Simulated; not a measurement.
# CH₄F₃NTi: a spread of methods and bases, part 2 of 2

Gaussian basis; the settings change from run to run. The steps go on from the part before.

## 6. B97M-V/6-31G*

Set apart from the defaults: atoms shaken by 0.03 Å, a point charge of 0.50 e beside it, the search for lower states set to off.

File in.yaml:

```yaml
crystal:
  periodic: [false, false, false]
  atoms:
    - {symbol: C, position_ang: [-0.134953, -1.178664, 0.919842]}
    - {symbol: N, position_ang: [0.666182, -0.202787, 0.117583]}
    - {symbol: Ti, position_ang: [-0.140237, 1.180282, -0.861029]}
    - {symbol: F, position_ang: [-1.010166, 0.347781, -2.186416]}
    - {symbol: F, position_ang: [1.203472, 2.108890, -1.566087]}
    - {symbol: F, position_ang: [-1.245882, 2.141725, 0.050472]}
    - {symbol: H, position_ang: [0.223576, -2.170516, 0.596900]}
    - {symbol: H, position_ang: [-1.168326, -1.077741, 0.748420]}
    - {symbol: H, position_ang: [0.052098, -1.034443, 1.971846]}
    - {symbol: H, position_ang: [1.635351, -0.190481, 0.256134]}
basis:
  gaussian: {orbitals: "6-31G*", point_charges: [{charge: 0.50, position_ang: [5.920, 0.196, -0.399]}]}
hamiltonian: {xc: {name: B97M-V}}
scf: {lower_state_search: off}
```

The run is started by

```console
> dft run in.yaml --threads 4 --pin off --events-out ev --progress --plain --max-ram 11315MiB
```

The log of the run:

```text
Functional definition: B97M-V
  name "B97M-V"
  cite "Mardirossian & Head-Gordon, J. Chem. Phys. 142, 074111 (2015) doi:10.1063/1.4907719"
  cite "Becke, J. Chem. Phys. 107, 8554 (1997) doi:10.1063/1.475007"
  cite "Vydrov & Van Voorhis, J. Chem. Phys. 133, 244103 (2010) doi:10.1063/1.3521275"
  # Of w^i u^j: cxij and so on, Table III.
  parameter cx00 = 1.000
  parameter cx01 = 1.308
  parameter cx02 = 1.901
  parameter cx10 = 0.416
  parameter cx11 = 3.070
  parameter css00 = 1.000
  parameter css02 = -1.855
  parameter css10 = -5.668
  parameter css32 = -20.497
  parameter css42 = -20.364
  parameter cos00 = 1.000
  parameter cos01 = 1.573
  parameter cos03 = -6.298
  parameter cos10 = 2.535
  parameter cos32 = -6.427
  parameter b = 6.0
  parameter c = 0.01
  gx(w, u) = cx00 + cx01*u + cx02*u^2 + (cx10 + cx11*u)*w
  gss(w, u) = css00 + css02*u^2 + css10*w + (css32*w^3 + css42*w^4)*u^2
  gos(w, u) = cos00 + cos01*u + cos03*u^3 + cos10*w + cos32*w^3*u^2
  exchange = spin_sum(e_x_unif_s*gx(b97_w, b97_u_x))
  correlation = spin_sum(e_c_pw_mod_same_spin*gss(b97_w, b97_u_same))
      + integral(e_c_pw_mod_opposite_spin*gos(b97_w_opposite, b97_u_opposite)) + vv10(b, c)
these checks for a lower state are left out or cut short: stability, starts, cluster_reference, orbital_swaps, neighbouring_geometries, increment
1313 factors; their error is unknown
mean field evaluation 1: about -33839.1456 eV, gradient 8.8e1 eV
mean field evaluation 2: about -33425.6017 eV, gradient 5.0e2 eV
mean field evaluation 4: about -33849.3818 eV, gradient 5.2e1 eV
mean field evaluation 8: about -33854.0970 eV, gradient 5.7e-1 eV
mean field evaluation 16: about -33854.0247 eV, gradient 6.8e-4 eV
mean field -33854.02470018 eV, -1244.1124606495 hartree, gradient 2.2e-6 eV, S^2 0.000000; 0 other end points of the search recorded, 0 dependent functions left out
reference -33854.02481998 eV, -1244.1124650520 hartree; 33, 33 occupied and 86, 86 virtual orbitals, 1313 factors
Total energy: -33854.02481998 eV, -1244.1124650520 hartree
Checks for a lower state left out: stability, starts, cluster_reference, orbital_swaps, neighbouring_geometries, increment
```

Wall time 3.1 s (4 threads of Arm Neoverse V2, shared host).

## 7. wPBEh/aug-cc-pVDZ

Options: a point charge of -1.00 e beside it.

File in.yaml:

```yaml
crystal:
  periodic: [false, false, false]
  atoms:
    - {symbol: C, position_ang: [-0.093620, -1.147112, 0.894039]}
    - {symbol: N, position_ang: [0.644490, -0.144074, 0.158066]}
    - {symbol: Ti, position_ang: [-0.110667, 1.149590, -0.920091]}
    - {symbol: F, position_ang: [-1.066423, 0.341901, -2.163562]}
    - {symbol: F, position_ang: [1.211016, 2.101752, -1.570452]}
    - {symbol: F, position_ang: [-1.235936, 2.093413, 0.057050]}
    - {symbol: H, position_ang: [0.179180, -2.159248, 0.578190]}
    - {symbol: H, position_ang: [-1.165742, -1.028451, 0.718240]}
    - {symbol: H, position_ang: [0.072526, -1.058238, 1.972541]}
    - {symbol: H, position_ang: [1.648176, -0.200732, 0.279077]}
basis:
  gaussian: {orbitals: aug-cc-pVDZ, point_charges: [{charge: -1.00, position_ang: [5.505, -0.273, 0.135]}]}
hamiltonian: {xc: {name: wPBEh}}
```

Launched as before.

The log of the run:

```text
Functional definition: wPBEh
  name "wPBEh"
  cite "Heyd, Scuseria & Ernzerhof, J. Chem. Phys. 118, 8207 (2003) doi:10.1063/1.1564060"
  cite "Krukau, Vydrov, Izmaylov & Scuseria, J. Chem. Phys. 125, 224106 (2006) doi:10.1063/1.2404663"
  cite "Heyd & Scuseria, J. Chem. Phys. 120, 7274 (2004) doi:10.1063/1.1668634"
  cite "Ernzerhof & Perdew, J. Chem. Phys. 109, 3313 (1998) doi:10.1063/1.476928"
  cite "Perdew, Burke & Ernzerhof, Phys. Rev. Lett. 77, 3865 (1996) doi:10.1103/PhysRevLett.77.3865"
  parent pbe
  parameter a = 0.25
  parameter omega = 0.11/bohr
  exchange = wpbe_x - a*pbe_x_sr(omega) + a*exact_x_sr(omega)
  correlation = pbe_c
1960 factors; their error is unknown
225 factors; integrals over basis functions are off by at most 2.0e-6 eV
mean field evaluation 1: about -33837.5196 eV, gradient 8.9e1 eV
mean field evaluation 2: about -33582.5468 eV, gradient 4.2e2 eV
mean field evaluation 4: about -33851.2656 eV, gradient 2.4e1 eV
mean field evaluation 8: about -33852.4428 eV, gradient 2.6e-1 eV
mean field evaluation 16: about -33852.6099 eV, gradient 1.8e-3 eV
mean field -33852.60985653 eV, -1244.0604661042 hartree, gradient 4.0e-5 eV, S^2 0.000000; 0 other end points of the search recorded, 0 dependent functions left out
reference -33852.60994335 eV, -1244.0604692949 hartree; 33, 33 occupied and 177, 177 virtual orbitals, 1960 factors
Total energy: -33852.60994335 eV, -1244.0604692949 hartree
```

It took 6 s on 4 threads of Arm Neoverse V2, shared host; peak memory 0.59 GiB.

## 8. B2PLYP/cc-pVTZ

Set apart from the defaults: charge -1, multiplicity 2, coordinates scaled by 1.12.

File in.yaml:

```yaml
crystal:
  periodic: [false, false, false]
  atoms:
    - {symbol: C, position_ang: [-0.104855, -1.284765, 1.001324]}
    - {symbol: N, position_ang: [0.721829, -0.161363, 0.177034]}
    - {symbol: Ti, position_ang: [-0.123947, 1.287540, -1.030502]}
    - {symbol: F, position_ang: [-1.194394, 0.382929, -2.423189]}
    - {symbol: F, position_ang: [1.356338, 2.353962, -1.758906]}
    - {symbol: F, position_ang: [-1.384249, 2.344623, 0.063896]}
    - {symbol: H, position_ang: [0.200682, -2.418358, 0.647573]}
    - {symbol: H, position_ang: [-1.305631, -1.151865, 0.804429]}
    - {symbol: H, position_ang: [0.081229, -1.185227, 2.209246]}
    - {symbol: H, position_ang: [1.845957, -0.224820, 0.312567]}
basis:
  gaussian: {orbitals: cc-pVTZ}
total_charge: -1
magnetization: {spin_polarized: true, initial_magnetization: 1}
hamiltonian: {xc: {name: B2PLYP}}
output: {forces: true}
```

Launched as before.

The log of the run:

```text
Functional definition: B2PLYP
  name "B2PLYP"
  cite "Grimme, J. Chem. Phys. 124, 034108 (2006) doi:10.1063/1.2148954"
  cite "Becke, Phys. Rev. A 38, 3098 (1988) doi:10.1103/PhysRevA.38.3098"
  cite "Lee, Yang & Parr, Phys. Rev. B 37, 785 (1988) doi:10.1103/PhysRevB.37.785"
  parameter a = 0.53
  parameter c = 0.27
  exchange = (1 - a)*b88_x + a*exact_x
  correlation = (1 - c)*lyp_c + c*(mp2_os + mp2_ss)
1778 factors; integrals over basis functions are off by at most 1.3e-3 eV
mean field evaluation 1: about -33830.8604 eV, gradient 4.4e1 eV
mean field evaluation 2: about -33830.8931 eV, gradient 4.4e1 eV
mean field evaluation 4: about -33825.1824 eV, gradient 7.5e1 eV
mean field evaluation 8: about -33844.3444 eV, gradient 1.1e0 eV
mean field evaluation 16: about -33844.3491 eV, gradient 3.9e-2 eV
mean field evaluation 32: about -33844.3494 eV, gradient 2.3e-4 eV
mean field evaluation 64: about -33844.3465 eV, gradient 5.5e-2 eV
mean field evaluation 96: about -33819.8366 eV, gradient 3.9e1 eV
mean field -33844.34939514 eV, -1243.7568997475 hartree, gradient 5.0e-6 eV, S^2 0.752751; 8 other end points of the search recorded, 0 dependent functions left out
10 core orbitals not correlated: weight in the atoms' cores, before any rotation towards them, 1.000 or more for the frozen orbitals, at most 0.000 for the correlated occupied ones
reference -33844.34962469 eV, -1243.7569081832 hartree; 24, 23 occupied and 240, 241 virtual orbitals, 1778 factors
second order -51.31180779 eV of doubles, -0.00000000 eV of singles
the calculation of the forces begins
mean field evaluation 128: about -33844.3137 eV, gradient 2.3e-1 eV
Total energy: -33858.20381279 eV, -1244.2660402052 hartree
Atom 0 at    -0.104855    -1.284765     1.001324 Å, force     0.418860     0.168745    -0.104095 eV/Å
Atom 1 at     0.721829    -0.161363     0.177034 Å, force     0.629546    -1.114575     0.929554 eV/Å
Atom 2 at    -0.123947     1.287540    -1.030502 Å, force    -0.663978    -0.376989     0.245140 eV/Å
Atom 3 at    -1.194394     0.382929    -2.423189 Å, force     1.141619     0.745316     1.091318 eV/Å
Atom 4 at     1.356338     2.353962    -1.758906 Å, force    -1.112487    -0.742029     0.500908 eV/Å
Atom 5 at    -1.384249     2.344623     0.063896 Å, force     1.290643    -0.796600    -0.864124 eV/Å
Atom 6 at     0.200682    -2.418358     0.647573 Å, force    -0.762887     2.774527     0.941812 eV/Å
Atom 7 at    -1.305631    -1.151865     0.804429 Å, force     3.212280    -0.171649     0.381930 eV/Å
Atom 8 at     0.081229    -1.185227     2.209246 Å, force    -0.463028    -0.317465    -2.975777 eV/Å
Atom 9 at     1.845957    -0.224820     0.312567 Å, force    -3.690567    -0.169281    -0.146665 eV/Å
Dipole moment:     0.204073    -0.459607     0.378443 e Å
```

Run time: 1.9 min. Hardware: 4 threads of Arm Neoverse V2, shared host; peak memory 1.5 GiB.

Largest force 3.697 eV/Å, ⟨S²⟩ 0.753.

## 9. r2SCANh/ANO-RCC-VTZP

Options: charge -1, multiplicity 2, restricted open-shell orbitals.

File in.yaml:

```yaml
crystal:
  periodic: [false, false, false]
  atoms:
    - {symbol: C, position_ang: [-0.093620, -1.147112, 0.894039]}
    - {symbol: N, position_ang: [0.644490, -0.144074, 0.158066]}
    - {symbol: Ti, position_ang: [-0.110667, 1.149590, -0.920091]}
    - {symbol: F, position_ang: [-1.066423, 0.341901, -2.163562]}
    - {symbol: F, position_ang: [1.211016, 2.101752, -1.570452]}
    - {symbol: F, position_ang: [-1.235936, 2.093413, 0.057050]}
    - {symbol: H, position_ang: [0.179180, -2.159248, 0.578190]}
    - {symbol: H, position_ang: [-1.165742, -1.028451, 0.718240]}
    - {symbol: H, position_ang: [0.072526, -1.058238, 1.972541]}
    - {symbol: H, position_ang: [1.648176, -0.200732, 0.279077]}
basis:
  gaussian: {orbitals: ANO-RCC-VTZP}
total_charge: -1
magnetization: {spin_polarized: false, initial_magnetization: 1}
hamiltonian: {xc: {name: r2SCANh}}
```

The command is unchanged.

The log of the run:

```text
Functional definition: r2SCANh
  name "r2SCANh"
  cite "Bursch, Neugebauer, Ehlert & Grimme, J. Chem. Phys. 156, 134105 (2022) doi:10.1063/5.0086040"
  cite "Furness, Kaplan, Ning, Perdew & Sun, J. Phys. Chem. Lett. 11, 8208 (2020) doi:10.1021/acs.jpclett.0c02405"
  cite "Furness, Kaplan, Ning, Perdew & Sun, J. Phys. Chem. Lett. 11, 9248 (2020) doi:10.1021/acs.jpclett.0c03077"
  parent r2scan
  parameter a = 0.1
  parameter k0 = 0.174
  parameter k1 = 0.065
  parameter a1 = 4.9479
  exchange = (1 - a)*r2scan_x(k0 = k0, k1 = k1, a1 = a1) + a*exact_x
  correlation = r2scan_c
1861 factors; their error is unknown
mean field evaluation 1: about -33984.7229 eV, gradient 5.7e1 eV
mean field evaluation 2: about -33947.6880 eV, gradient 1.5e2 eV
mean field evaluation 4: about -33989.2575 eV, gradient 3.2e1 eV
mean field evaluation 8: about -33991.4155 eV, gradient 4.1e0 eV
mean field evaluation 16: about -33991.4645 eV, gradient 1.7e-1 eV
mean field evaluation 32: about -33984.7526 eV, gradient 5.7e1 eV
mean field evaluation 64: about -33735.7099 eV, gradient 2.1e2 eV
mean field evaluation 96: about -33990.7458 eV, gradient 6.8e0 eV
mean field evaluation 128: about -33967.6655 eV, gradient 6.4e1 eV
mean field -33991.48919138 eV, -1249.1641875245 hartree, gradient 5.1e-6 eV, S^2 0.750000; 10 other end points of the search recorded, 0 dependent functions left out
reference -33991.48923075 eV, -1249.1641889713 hartree; 34, 33 occupied and 231, 232 virtual orbitals, 1861 factors
Total energy: -33991.48923075 eV, -1249.1641889713 hartree
Relativity: scalar
```

Wall time 2.9 min (4 threads of Arm Neoverse V2, shared host); peak memory 1.9 GiB.

## 10. All runs side by side

```
                level  charge  multiplicity               geometry  functions  energy (eV)     time
       PBE-QIDH/6-31G       0             3                relaxed         82   -33829.508     18 s
rPW86-PBE/def2-mTZVPP       0             1                relaxed        168   -34012.002      5 s
   r2SCAN0/def2-TZVPD       0             1                 scaled        278   -33859.376     14 s
        SPW92/cc-pVDZ      -1             2                relaxed        133   -33736.929    5.5 s
        B97M-V/6-31G*       0             1   shaken, point charge        119   -33854.025    3.1 s
    wPBEh/aug-cc-pVDZ       0             1  relaxed, point charge        210   -33852.610      6 s
       B2PLYP/cc-pVTZ      -1             2                 scaled        274   -33858.204  1.9 min
 r2SCANh/ANO-RCC-VTZP      -1             2                relaxed        265   -33991.489  2.9 min
```

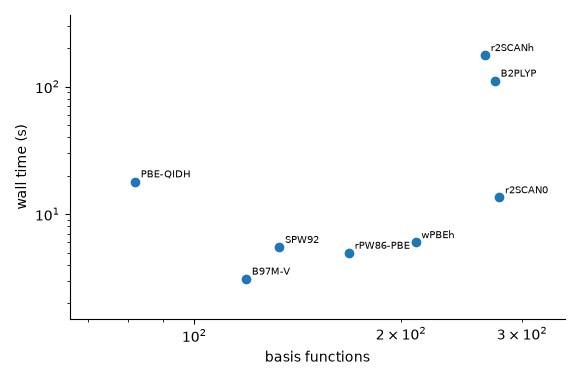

Wall time against the number of basis functions (shared host).

## 11. Outcome

This closing draws on all 2 parts.

```
quantity                          value
    runs                              8
quickest           B97M-V/6-31G*, 3.1 s
 slowest  r2SCANh/ANO-RCC-VTZP, 2.9 min
```

The runs differ in state or geometry as well as level, so their energies can't be set against each other. r2SCANh/ANO-RCC-VTZP took 57 times as long as B97M-V/6-31G*. The jobs differ in tasks and options as well as level.
